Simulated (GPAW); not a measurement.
## CaO (Lime): plasmons and their dispersion

Aim: the loss function of CaO (Lime) against energy and momentum transfer, as electron energy-loss or inelastic X-ray scattering sees it.

Program: GPAW 26.7.0. Level of theory: DFT, LDA, plane-wave PAW (GPAW data sets), scalar-relativistic, RPA, finite momentum transfer. Results are calculated unless marked as measured.

## 1. Set-up

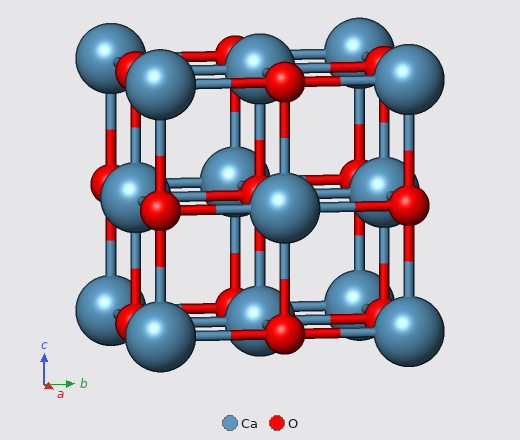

The cell as given, slightly off an axis (calcium blue, oxygen red). This picture shows the conventional cell, with its axes. Some periodic images of atoms are drawn too.

## 2. Ground state

The self-consistent density comes first; it also tells whether there is a gap, which decides the occupations and the need for a Drude term.

This step: DFT, LDA, plane-wave PAW (GPAW data sets), scalar-relativistic, ground state (GPAW 26.7.0).

Input file gs.py:

```python
from ase import Atoms
from ase.dft.bandgap import bandgap
from gpaw import GPAW, PW, FermiDirac

atoms = Atoms(['Ca', 'O'],
              cell=[[0.000000000000, 2.406500000000, 2.406500000000],
                    [2.406500000000, 0.000000000000, 2.406500000000],
                    [2.406500000000, 2.406500000000, 0.000000000000]],
              scaled_positions=[[0.000000000000, 0.000000000000, 0.000000000000],
                                [0.500000000000, 0.500000000000, 0.500000000000]],
              pbc=[True, True, True])
atoms.calc = GPAW(mode=PW(400), xc='LDA', kpts={'size': (8, 8, 8), 'gamma': True},
                  occupations=FermiDirac(0.05), maxiter=150, txt='gs.txt')
print('energy (eV)', atoms.get_potential_energy())
print('Fermi level (eV)', atoms.calc.get_fermi_level())
print('valence electrons', atoms.calc.get_number_of_electrons())
print('gap (eV)', bandgap(atoms.calc, output=None)[0])
print('direct gap (eV)', bandgap(atoms.calc, direct=True, output=None)[0])
atoms.calc.write('gs.gpw')
```

Run with:

```
OMP_NUM_THREADS=1 python gs.py
```

Numbers of over 12 decimals in the logs are rounded to 6 here.

Log:

```text
__  _  _
 | _ |_)|_||  |
 |__||  | ||/\| - 26.7.0

Versions:
  Python: 3.12.14
  ASE:    3.29.0
  Numpy:  2.5.5
  Scipy:  1.18.1
  Libxc:  7.0.0

Input parameters:
  mode=PW(ecut=400.0),
  kpts=MonkhorstPack(size=(8, 8, 8), gamma=True),
  maxiter=150,
  occupations=Occupations(name='fermi-dirac', width=0.05, fixmagmom=False),
  xc=XC(name='LDA')

Diagonalizing LCAO Hamiltonian
Converting LCAO to pw mode

[...]
|          7 |         4.310 |     2.000 |
|          8 |         8.813 |     0.000 |

Gap: 3.596 eV
Transition (v -> c):
  (s=0, k=0, n=7, [0.00, 0.00, 0.00]) -> (s=0, k=24, n=8, [0.50, 0.50, 0.00])
Direct/indirect transitions are different
Direct gap: 3.864 eV
Transition at: (s=0, k=24, n=7, [0.50, 0.50, 0.00])

--- standard output ---
energy (eV) -12.609156
Fermi level (eV) 5.486908
valence electrons 16.0
gap (eV) 3.596401
direct gap (eV) 3.864103
[key lines of the parts left out:]
Converged in 9 steps
Free energy:     -12.609156
dipole moment: (-15.912894, -15.912894, -15.912894)  # |e|*Ang
```

Wall time 3.3 s (1 thread of Arm Neoverse V2, shared host); peak memory 0.12 GiB.

This step gave:

```
energy                 : -12.61 eV
Fermi energy           : 5.487 eV
gap on the k-mesh      : 3.596 eV
direct gap on the mesh : 3.864 eV
electrons              : 16
```

There is a gap, 3.60 eV on this mesh (points off the mesh can give less).

## 3. Bands for the response

At the fixed density, many empty bands are solved on the mesh of the response, since the spectrum sums over them.

This step: DFT, LDA, plane-wave PAW (GPAW data sets), scalar-relativistic, bands at fixed density (GPAW 26.7.0).

Input file nscf.py:

```python
from ase.dft.bandgap import bandgap
from gpaw import GPAW, FermiDirac

calc = GPAW('gs.gpw').fixed_density(kpts={'size': (16, 16, 16), 'gamma': True}, nbands=30, convergence={'bands': 24},
                                    occupations=FermiDirac(0.001), txt='nscf.txt')
print('gap (eV)', bandgap(calc, output=None)[0])
print('direct gap (eV)', bandgap(calc, direct=True, output=None)[0])
print('top band over the Fermi level (eV)', min(calc.get_eigenvalues(kpt=k)[23] for k in range(len(calc.get_ibz_k_points()))) - calc.get_fermi_level())
calc.write('full.gpw', mode='all')
```

Run with:

```
OMP_NUM_THREADS=1 python nscf.py
```

Log:

```text
Diagonalizing LCAO Hamiltonian
Converting LCAO to pw mode
convergence criteria:
- Maximum integral of absolute [eigenst]ate change: 4e-08 eV^2 / valence electron
maximum number of iterations: 150

SCF iterations
|iter     |      energy | eigst |  dens |
|iter:   1||             | +3.21 |       |
|iter:   2||             | +1.19 |       |
|iter:   3||             | -1.43 |       |
|iter:   4||             | -3.12 |       |
|iter:   5||             | -5.19 |       |
|iter:   6||             | -6.69 |       |
|iter:   7||             | -7.86c|       |
SCF steps: 7
  __  _  _
 | _ |_)|_||  |
 |__||  | ||/\| - 26.7.0

Versions:
  Python: 3.12.14
  ASE:    3.29.0
  Numpy:  2.5.5
  Scipy:  1.18.1
  Libxc:  7.0.0

Input parameters:
  mode=PW(ecut=400.0),
  convergence={'bands': 24},
  gpts=array([16, 16, 16]),
  kpts=MonkhorstPack(size=(16, 16, 16), gamma=True),
  maxiter=150,
  nbands=30,
  occupations=Occupations(name='fermi-dirac', width=0.001, fixmagmom=False),
  parallel={},
  xc=XC(name='LDA')

--- standard output ---
gap (eV) 3.581675
direct gap (eV) 3.849377
top band over the Fermi level (eV) 26.615824
```

Run time: 24 s. Hardware: 1 thread; peak memory 0.18 GiB.

Read-outs, printed or worked out from the files:

| Quantity | Value |
| --- | --- |
| gap on the k-mesh | 3.582 eV |
| direct gap on the mesh | 3.849 eV |

## 4. Loss at finite momentum

The inverse dielectric function at finite momentum is what electrons and inelastic X-rays measure.

This step: DFT, LDA, plane-wave PAW (GPAW data sets), scalar-relativistic, RPA, finite momentum transfer (GPAW 26.7.0).

Input file eels.py:

```python
import numpy as np
from gpaw.response.df import DielectricFunction

df = DielectricFunction('full.gpw', frequencies={'type': 'nonlinear', 'domega0': 0.03, 'omega2': 8},
                        ecut=30,
                        eta=0.1,
                        nbands=24,
                        txt='df.txt')
for i, q_c in enumerate([[0.0625000000, 0.0000000000, 0.0000000000], [0.1875000000, 0.0000000000, 0.0000000000], [0.3125000000, 0.0000000000, 0.0000000000], [0.5000000000, 0.0000000000, 0.0000000000], [0.7500000000, 0.0000000000, 0.0000000000], [1.0000000000, 0.0000000000, 0.0000000000]]):
    df.get_eels_spectrum(xc='RPA', q_c=np.array(q_c), filename=f'eels_{i}.csv')
```

Run with:

```
OMP_NUM_THREADS=1 python eels.py
```

Log:

```text
Using integrator: PointIntegrator
NonLinearFrequencyDescriptor(from 0.000 to 70.925 eV, 507 points)
Nonperiodic BCs:  [False False False]
Using integrator: PointIntegrator
NonLinearFrequencyDescriptor(from 0.000 to 70.925 eV, 507 points)
Nonperiodic BCs:  [False False False]

Calculating chi0 body with:
    Ground state adapter containing:
    Number of spins: 1
    Number of kpoints: 4096
    Number of irreducible kpoints: 145
    Number of completely occupied states: 8
    Number of partially occupied states: 8

    Linear response parametrization:
    q_c: [0.0625, 0.0, 0.0]
    Number of frequency points: 507
    Planewave cutoff: 30.0
    Number of bands: 24
    Number of planewaves: 15
    Broadening (eta): 0.1

Integrating chi0 body.

Symmetries of q_c:
    Direct symmetries (Uq -> q): 6
    Indirect symmetries (TUq -> q): 0
In total 6 allowed symmetries.

816 groups of equivalent kpoints. 80.078125% reduction.

Integral kind: spectral function
```

Elapsed: 38 s, on 1 thread; peak memory 0.2 GiB.

Read-outs, printed or worked out from the files:

```
centre of weight of the strongest loss peak in the window : 12.16 eV
```

The loss function −Im 1/ε(q,E) has structure finer than the step of the table below, so its rows give means over 2 eV, whole bins alone (the curve runs from 0 to 26.6 eV). Peaks (eV: height): q = 0.14 Å⁻¹ 12.2: 2.10, 19.8: 0.825; q = 0.42 Å⁻¹ 12.1: 1.80, 17.0: 0.650, 19.2: 0.864, 24.5: 0.567; q = 0.71 Å⁻¹ 12.2: 1.53, 16.3: 0.593, 19.2: 0.815, 24.2: 0.603; q = 1.13 Å⁻¹ 12.3: 1.38, 16.2: 0.464, 19.4: 0.634, 24.0: 0.477; q = 1.70 Å⁻¹ 12.3: 0.523, 18.9: 0.418, 24.0: 0.524, 26.1: 0.383.

The momentum lies along (-0.58, 0.58, 0.58); shown as far as the bands summed reach, 27 eV. The loss function −Im 1/ε(q,E) by energy loss; means over each step:

```tsv
energy loss (eV)	q = 0.14 Å⁻¹	q = 0.42 Å⁻¹	q = 0.71 Å⁻¹	q = 1.13 Å⁻¹	q = 1.70 Å⁻¹
2	0.00161	0.00137	0.00115	8.9e-4	6.4e-4
4	0.0263	0.0161	0.00633	0.00322	0.00304
6	0.101	0.0843	0.0625	0.0352	0.0363
8	0.142	0.134	0.132	0.132	0.0972
10	0.222	0.224	0.225	0.205	0.149
12	1.15	1.03	0.930	0.709	0.310
14	0.358	0.322	0.304	0.260	0.213
16	0.630	0.571	0.512	0.369	0.217
18	0.586	0.531	0.472	0.358	0.273
20	0.714	0.672	0.607	0.467	0.291
22	0.348	0.371	0.334	0.248	0.221
24	0.350	0.465	0.476	0.424	0.381
```

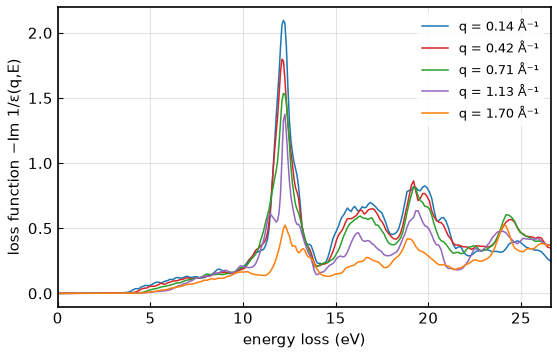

Loss function −Im 1/ε(q,E), plotted against energy loss.

## 5. Loss with ALDA

The adiabatic LDA kernel adds short-range exchange and correlation to the response; in crystals it binds no excitons.

This step: DFT, LDA, plane-wave PAW (GPAW data sets), scalar-relativistic, linear-response TDDFT with the ALDA kernel, finite momentum transfer (GPAW 26.7.0).

Input file eels.py:

```python
import numpy as np
from gpaw.response.df import DielectricFunction

df = DielectricFunction('full.gpw', frequencies={'type': 'nonlinear', 'domega0': 0.03, 'omega2': 8},
                        ecut=30,
                        eta=0.1,
                        nbands=24,
                        txt='df.txt')
for i, q_c in enumerate([[0.2500000000, 0.0000000000, 0.0000000000], [0.5000000000, 0.0000000000, 0.0000000000]]):
    df.get_eels_spectrum(xc='ALDA', q_c=np.array(q_c), filename=f'eels_{i}.csv')
```

Run with:

```
OMP_NUM_THREADS=1 python eels.py
```

Log:

```text
Using integrator: PointIntegrator
NonLinearFrequencyDescriptor(from 0.000 to 70.925 eV, 507 points)
Nonperiodic BCs:  [False False False]
Using integrator: PointIntegrator
NonLinearFrequencyDescriptor(from 0.000 to 70.925 eV, 507 points)
Nonperiodic BCs:  [False False False]

Calculating chi0 body with:
    Ground state adapter containing:
    Number of spins: 1
    Number of kpoints: 4096
    Number of irreducible kpoints: 145
    Number of completely occupied states: 8
    Number of partially occupied states: 8

    Linear response parametrization:
    q_c: [0.25, 0.0, 0.0]
    Number of frequency points: 507
    Planewave cutoff: 30.0
    Number of bands: 24
    Number of planewaves: 11
    Broadening (eta): 0.1

Integrating chi0 body.

Symmetries of q_c:
    Direct symmetries (Uq -> q): 6
    Indirect symmetries (TUq -> q): 0
In total 6 allowed symmetries.

816 groups of equivalent kpoints. 80.078125% reduction.

Integral kind: spectral function
```

It took 14 s on 1 thread; peak memory 0.24 GiB.

Numbers from this step:

* centre of weight of the strongest loss peak in the window: 12.09 eV

The loss function −Im 1/ε(q,E) has structure finer than the step of the table below, so its rows give means over 2 eV, whole bins alone (the curve runs from 0 to 26.6 eV). Peaks (eV: height): q = 0.57 Å⁻¹ 12.1: 1.71, 19.1: 0.826; q = 1.13 Å⁻¹ 12.2: 1.56, 19.3: 0.694, 25.1: 0.475.

The momentum lies along (-0.58, 0.58, 0.58); shown as far as the bands summed reach, 27 eV. Loss function −Im 1/ε(q,E) against energy loss; means over each step:

```tsv
energy loss (eV)	q = 0.57 Å⁻¹	q = 1.13 Å⁻¹
2	0.00132	0.00105
4	0.0112	0.00382
6	0.0803	0.0458
8	0.143	0.169
10	0.244	0.250
12	1.02	0.822
14	0.324	0.265
16	0.541	0.367
18	0.488	0.386
20	0.572	0.483
22	0.321	0.279
24	0.399	0.433
```

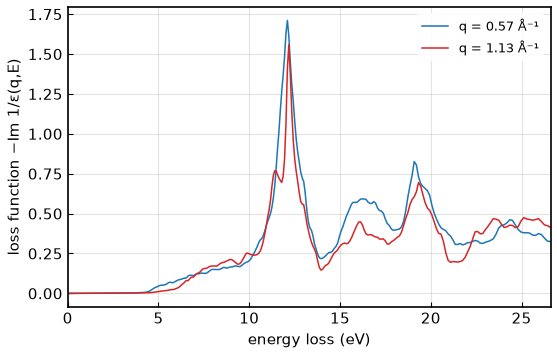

Loss function −Im 1/ε(q,E) against energy loss.

## 6. Results

| Property | Result |
| --- | --- |
| centre of weight of the strongest loss peak in the window (loss at finite momentum, q = 0.14 per Å) | 12.2 eV |
| centre of weight of the strongest loss peak in the window (loss with ALDA, q = 0.56 per Å) | 12.1 eV |

What this shows: At q = 0.14 Å⁻¹ the loss function has distinct maxima near 12.2 eV, 16.9 eV, 19.8 eV and 24.8 eV. Loss at finite momentum: the centre of weight of the main loss peak, taken over the points above half height, moves from 12.2 eV at q = 0.14 Å⁻¹ to 12.3 eV at 1.13 Å⁻¹. Heights and fine structure depend on the k-mesh and the broadening typed. The window ends at 27 eV, and stronger loss can lie above it. Excitons are missing, and the LDA gap sets the onset of loss too low as a rule.

[Machine, clock and banner lines and Python warnings are left out of the logs.]

[Logs are printed without paths, hosts, clocks, repeated set-up lines and the standing remarks that a program may print on its own settings, such as how far it seeks lower states.]

[Hosts, paths, dates, database ids (printed as entryN), source tags and the programs' standing remarks are cut or masked in the printed files.]
